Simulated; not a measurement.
Run report: EuGe3Ir, geometry relaxation (part 1 of 2)

EuGe3Ir (I4mm, 5 atoms in the cell), computed with DFT PBE+U, scalar-relativistic, plane waves, PAW, Ueff = 6 eV on Eu f, spin-polarised.

The structure derives from a Materials Project entry. Figures and captions count atoms from 1; the log counts them from 0 in places.

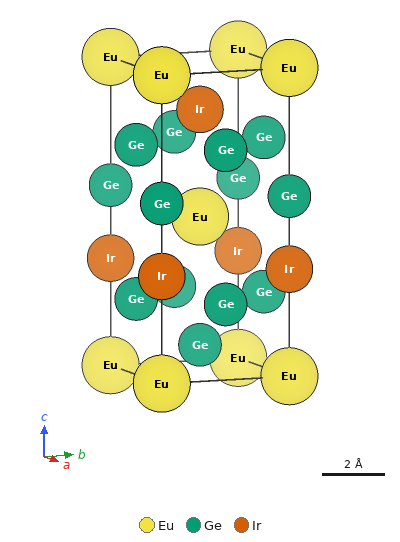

Fig. 1: The input geometry (spheres-only view of the cell 2 times as large as that of the calculation, set on its symmetry axes, seen slightly off an axis). An atom can appear more than once, as a periodic image.

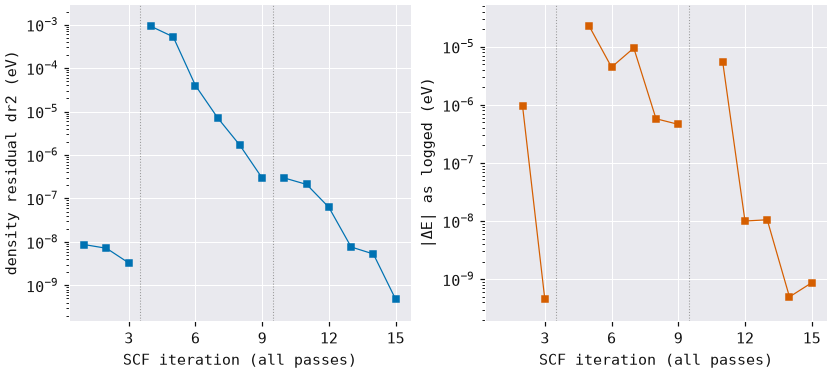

Fig. 2: Convergence of the self-consistent field: density residual dr2 and size of the energy change against the SCF iteration. The dotted lines part the SCF passes of the relaxation: geometry steps, rejected trials and re-solves on a re-selected basis. The passes take 3, 6 and 6 iterations.

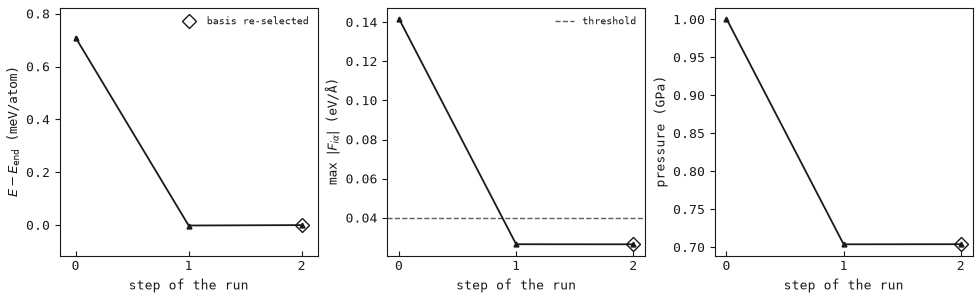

Fig. 3: Progress of the relaxation, step by step (the first geometry is step 0 here and step 1 in the log).

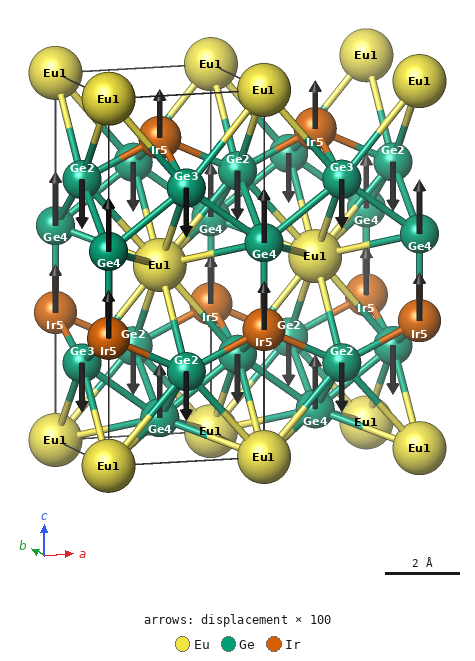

Fig. 4: The starting structure with the displacements (without the part carried along by the change of the cell) as black arrows, magnified 100 times (ball-and-stick view of the cell 2 times as large as that of the calculation, set on its symmetry axes, repeated 2 × 1 × 1, seen slightly off an axis). The atom that moves furthest relative to the cell is Ge4 (0.015 Å). By element the largest moves are Ge 0.015 Å, Ir 0.013 Å, Eu 0.001 Å. The drawn cell changes at constant volume: a = b 4.472 → 4.468 Å (−0.1 %), c 10.135 → 10.156 Å (+0.2 %). Among the contacts that change: Ge2–Ge4 2.766 → 2.750 Å, Eu1–Ge2 3.420 → 3.432 Å, Ge2–Ir5 2.466 → 2.477 Å, Ge4–Ir5 2.399 → 2.405 Å. The space group stays I4mm (No. 107). The energy falls by 0.7 meV per atom in 1 geometry step. Largest force component: 0.14 eV/Å at the start, 0.026 eV/Å at the end. The pressure goes from 1.00 to 0.70 GPa. A last SCF at the same geometry on a re-selected plane-wave basis shifts the energy by +0.0 meV per atom. (Atoms are counted from 1 in the order of the input.)

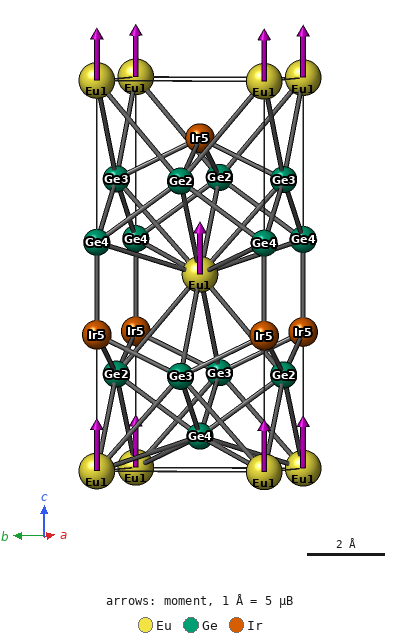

Fig. 5: Magnetic moments of the sites as pink arrows (ball-and-stick view of the cell 2 times as large as that of the calculation, set on its symmetry axes, seen at an oblique angle; atoms are numbered from 1 in the order of the input); small moments hardly show. The run is collinear, so the axis drawn is arbitrary. Site moments: Eu1 (6.90 μB). They are counted near the atoms and needn't add up to the moment of the cell.

The input and output of the run follow.

**Input**
```yaml
crystal:
  lattice:
    - [-2.236154, 2.236154, 5.067373]
    - [2.236154, -2.236154, 5.067373]
    - [2.236154, 2.236154, -5.067373]
  atoms:
    - { symbol: Eu, position: [0.000351, 0.000351, 0.0], spin: 7.59 }
    - { symbol: Ge, position: [0.245076, 0.745076, 0.5] }
    - { symbol: Ge, position: [0.745076, 0.245076, 0.5] }
    - { symbol: Ge, position: [0.584381, 0.584381, 0.0] }
    - { symbol: Ir, position: [0.347716, 0.347716, 0.0] }
basis:
  ecutwfc: 420
  ecutrho_ratio: 4
kpoints:
  mp_grid: { grid: [6, 6, 6] }
hamiltonian:
  xc: pbe
  hubbard: { sites: [{ species: Eu, l: f, u_eff: 6.0 }] }
scf:
  occupations: { method: gaussian, width: 0.05 }
  lower_state_search: "off"
output:
  forces: true
  stress: true
  eigenvalues: true
  populations: true
magnetization:
  spin_polarized: true
relax:
  f_tol: 0.04
  max_steps: 40
  cell: { stress_tol: 0.4, fix: [volume] }
checkpoint:
  read: start.run
  write: ck
  compress: false
  write_wavefunctions: false
  write_every: 100000
```

Launch command:
```bash
dft run input.yaml --threads 4 --pin off --max-ram 7168MiB --backend cpu --events-out ev --progress --plain --runs-dir out
```

**Output**
```
Warning: checkpoint.read: spin seed differs: saved 8d924785e9b9…, current e03a92992810…; the loaded state replaces the seed-built initial guess (but the starting_ns of a DFT+U solve that opens without the state's occupation matrices), so the run may converge into the producing seed's basin, or, where the symmetry group that follows from this deck's starting moments and starting_ns does not hold the saved magnetisation, lose that magnetisation at its first build. Where atoms have moved since the state was saved, this difference can also decide whether moments are moved with them. A self-consistent run of this deck without the state starts from its starting moments and, under a DFT+U term, its starting_ns
Eu: projections on atomic orbitals take those of the free atom [Kr 4d10] 4f7 5s2 5p6 5d0 6s2, of charge +0.00 (hamiltonian.pseudopotentials.projection_atoms); the dataset's partial waves leave at most 1.0e-3 of an orbital's norm unspanned inside its sphere
Ge: projections on atomic orbitals take those of the free atom [Ar] 3d10 4s2 4p2, of charge +0.00 (hamiltonian.pseudopotentials.projection_atoms); the dataset's partial waves leave at most 1.2e-6 of an orbital's norm unspanned inside its sphere
Ir: projections on atomic orbitals take those of the free atom [Kr 4d10 4f14] 5s2 5p6 5d7 6s2, of charge +0.00 (hamiltonian.pseudopotentials.projection_atoms); the dataset's partial waves leave at most 8.4e-5 of an orbital's norm unspanned inside its sphere
Engine: dft, x86_64-unknown-linux-gnu
Pseudopotentials: kind: paw
Pseudopotential: Eu, paw, valence charge 17, recommended cutoff 420 eV (normal), Eu.paw
Pseudopotential: Ge, paw, valence charge 14, recommended cutoff 420 eV (normal), Ge.paw
Pseudopotential: Ir, paw, valence charge 17, recommended cutoff 420 eV (normal), Ir.paw
Functional definition: PBE
  parameter kappa = 0.804
  parameter beta = 0.06672455060314922
  exchange = pbe_x(kappa = kappa, mu = beta*pi^2/3)
  correlation = pbe_c(beta = beta)
Crystal: 5 atoms, lattice volume = 101.355 Å³
Basis set: ecut = 420 eV, 1985 PW (Γ), exchange–correlation on 80×80×80 points (8 copies of the dense FFT grid, shifted against one another)
Bands: 51, of which v1, the nominal top of the filled ones, is band 38 counted from 1 (37 counted from 0)
Symmetry: 8 space group operations
Space group: I4mm (ITA 107), of the structure as read, at distance tolerance 4.7e-5 Å
Magnetic group: BNS 107.227 (UNI 887), of the structure as read, at distance tolerance 4.7e-5 Å
k-points: 30 of 216 (time reversal used)
Non-local potential: Eu, projectors of the file, l = 0: 3, l = 1: 2, l = 2: 2, l = 3: 3
Non-local potential: Ge, projectors of the file, l = 0: 2, l = 1: 2, l = 2: 3, l = 3: 1
Non-local potential: Ir, projectors of the file, l = 0: 3, l = 1: 2, l = 2: 2, l = 3: 1
PAW form: soft (Blöchl's): semilocal exchange-correlation on the pseudo side does not see the compensation charge
PAW one-centre angular grid: Eu, 590 points (default); XC on 64 Gauss nodes
PAW one-centre angular grid: Ge, 590 points (default); XC on 64 Gauss nodes
PAW one-centre angular grid: Ir, 590 points (default); XC on 64 Gauss nodes
Initial density: read from a saved state, or passed on in memory by an earlier SCF of this step, an earlier step, the calling program or the single point that the run made first
Stability of the state it starts from, as read at its close in the collinear treatment: not read negative (Ritz values of 1 − χ₀K, real part plus size of imaginary part, from 1.0 to 1.2, by its mixing steps under the symmetry group of the SCF that read it); nothing settles its magnetic order
Starting moments: Σ|m| = 7.59 μB on 1 of 5 sites; this step starts from the density that it was given
Initial wavefunctions: pseudopotential atomic-orbital guess
Functional: x = pbe(κ = 0.804, μ = 0.2195149727645171), c = pbe(β = 0.06672455060314922)
iter 1 solved again at ethr=1.33e-7 eV; its pass at ethr=3.10e-3 eV (dr2=1.01e-4 eV) is discarded
SCF iter   1: F=—  HF=-33589.341464 eV  |F-HF|=—  |Δ(HF+E_count)|=         —  Δρ=1.28e-6 (↑1.17e-6 ↓1.28e-6)  dr2=8.66e-9  dr2_m=7.43e-11  M=6.951 μB ∫|m|=7.171 μB  β_m=0.30  ethr=1.33e-7  ⟨swp⟩=3.5  Hψ=20874  notcnv=0
eigensolver tolerance schedule: the retry pair's looser diagonalisation over-reported the residual by 11645.65 of it (diagonalisation noise at 0.99 of the residual, at the tolerance the schedule requests for it); recorded, not acted on — ethr = c·dr2/N_el stays at c = 1.0e-1
preconditioner: auto → Kerker (q_TF=auto, 2.600 Å⁻¹)  [metal: Δε(μ)=0.059 eV  Ē_g=19.427 eV  σ=0.050 eV  W_gap=0.50  n_scr=32 (ndim 8)  ℏωp=30.0 eV  f_vac=0.000  D(μ)=1.96/eV (n_scr^D=10)]
spin=Collinear: Kerker preconditioning applied to the charge; magnetization (m = ρ↑ − ρ↓) channel mixes plain (no charge-response kernel on spin).
SCF iter   2: F=—  HF=-33589.341465 eV  |F-HF|=—  |Δ(HF+E_count)|=   9.44e-7  Δρ=1.08e-6 (↑1.08e-6 ↓1.06e-6)  dr2=7.13e-9  dr2_m=3.80e-11  M=6.951 μB ∫|m|=7.171 μB  β_m=0.65  ethr=1.14e-11  ⟨swp⟩=9.6  Hψ=14760  notcnv=0
SCF iter   3: F=-33589.341465 eV  HF=-33589.341465 eV  |F-HF|=1.21e-9  |Δ(HF+E_count)|=  4.51e-10  Δρ=7.05e-7 (↑6.48e-7 ↓7.05e-7)  dr2=3.28e-9  dr2_m=8.79e-12  M=6.951 μB ∫|m|=7.171 μB  ethr=9.38e-12  ⟨swp⟩=2.1  Hψ=7845  notcnv=0
SCF 1 converged in 3 iterations: F = -33589.341465 eV  dr2 = 3.28e-9
  greatest PAW one-centre occupation: 1.000 electrons in one spin orbital (limit 2), on the Ir atom at site 4 (counted from 0), in its partial waves of l = 0
relax step   1: F+E_penalty+E_count = -33589.34146471 eV  Δ(F+E_penalty+E_count) = +0.000e0 eV  max|allowed force component| = 1.417e-1 eV/Å  Δτ_max = 0.0000 Å  P = +1.001 GPa  Ω = 101.355 Å³  fix = [volume]  reactions: volume +1.001 GPa  (3 SCF iters, dr2 threshold 1.00e-7 eV, accepted)
Initial density: handed on by an earlier stage of this run
Initial wavefunctions: those handed on with the density
iter 1 solved again at ethr=1.16e-6 eV; its pass at ethr=3.10e-3 eV (dr2=8.78e-4 eV) is discarded
SCF iter   1: F=—  HF=-33589.345004 eV  |F-HF|=—  |Δ(HF+E_count)|=         —  Δρ=8.54e-4 (↑8.54e-4 ↓7.62e-4)  dr2=9.14e-4  dr2_m=3.09e-4  M=6.951 μB ∫|m|=7.172 μB  β_m=0.30  ethr=1.16e-6  ⟨swp⟩=2.5  Hψ=14996  notcnv=0
preconditioner: auto → Kerker (q_TF=auto, 2.600 Å⁻¹)  [metal: Δε(μ)=0.015 eV  Ē_g=19.424 eV  σ=0.050 eV  W_gap=0.17  n_scr=32 (ndim 8)  ℏωp=30.0 eV  f_vac=0.000  D(μ)=1.98/eV (n_scr^D=10)]
spin=Collinear: Kerker preconditioning applied to the charge; magnetization (m = ρ↑ − ρ↓) channel mixes plain (no charge-response kernel on spin).
SCF iter   2: F=—  HF=-33589.345027 eV  |F-HF|=—  |Δ(HF+E_count)|=   2.24e-5  Δρ=6.21e-4 (↑6.21e-4 ↓5.61e-4)  dr2=5.24e-4  dr2_m=1.62e-4  M=6.951 μB ∫|m|=7.172 μB  β_m=0.65  ethr=1.16e-6  ⟨swp⟩=1.1  Hψ=3064  notcnv=0
SCF iter   3: F=—  HF=-33589.345031 eV  |F-HF|=—  |Δ(HF+E_count)|=   4.44e-6  Δρ=8.25e-5 (↑8.25e-5 ↓6.89e-5)  dr2=3.97e-5  dr2_m=5.53e-7  M=6.952 μB ∫|m|=7.173 μB  β_m=0.63  ethr=6.89e-7  ⟨swp⟩=2.0  Hψ=5131  notcnv=0
SCF iter   4: F=—  HF=-33589.345022 eV  |F-HF|=—  |Δ(HF+E_count)|=   9.49e-6  Δρ=4.53e-5 (↑4.53e-5 ↓3.70e-5)  dr2=7.15e-6  dr2_m=4.50e-7  M=6.951 μB ∫|m|=7.172 μB  β_m=0.76  ethr=5.22e-8  ⟨swp⟩=2.3  Hψ=4344  notcnv=0
SCF iter   5: F=—  HF=-33589.345021 eV  |F-HF|=—  |Δ(HF+E_count)|=   5.75e-7  Δρ=3.06e-5 (↑3.06e-5 ↓1.31e-5)  dr2=1.67e-6  dr2_m=1.98e-7  M=6.951 μB ∫|m|=7.173 μB  β_m=0.64  ethr=9.41e-9  ⟨swp⟩=2.0  Hψ=4590  notcnv=0
SCF iter   6: F=-33589.345021 eV  HF=-33589.345021 eV  |F-HF|=9.99e-8  |Δ(HF+E_count)|=   4.61e-7  Δρ=6.85e-6 (↑6.76e-6 ↓6.85e-6)  dr2=2.94e-7  dr2_m=2.73e-9  M=6.951 μB ∫|m|=7.173 μB  ethr=6.58e-10  ⟨swp⟩=6.7  Hψ=13502  notcnv=0
SCF 2 converged in 6 iterations: F = -33589.345021 eV  dr2 = 2.94e-7
relax step   2: F+E_penalty+E_count = -33589.34502067 eV  Δ(F+E_penalty+E_count) = -3.556e-3 eV  max|allowed force component| = 2.648e-2 eV/Å  Δτ_max = 0.0150 Å  P = +0.704 GPa  Ω = 101.355 Å³  fix = [volume]  reactions: volume +0.704 GPa  (6 SCF iters, dr2 threshold 5.00e-7 eV, accepted)
Initial wavefunctions: pseudopotential atomic-orbital guess (no wavefunctions were taken with the density)
iter 1 solved again at ethr=1.33e-7 eV; its pass at ethr=3.10e-3 eV (dr2=1.01e-4 eV) is discarded
```

The PBE+U fixed-volume relaxation behind this (5 atoms in its input) needed 8.7 s on 4 threads of AMD EPYC 9R45 (Zen 5), with a peak memory of 0.78 GiB. The host was shared with other jobs. The program was a development build.
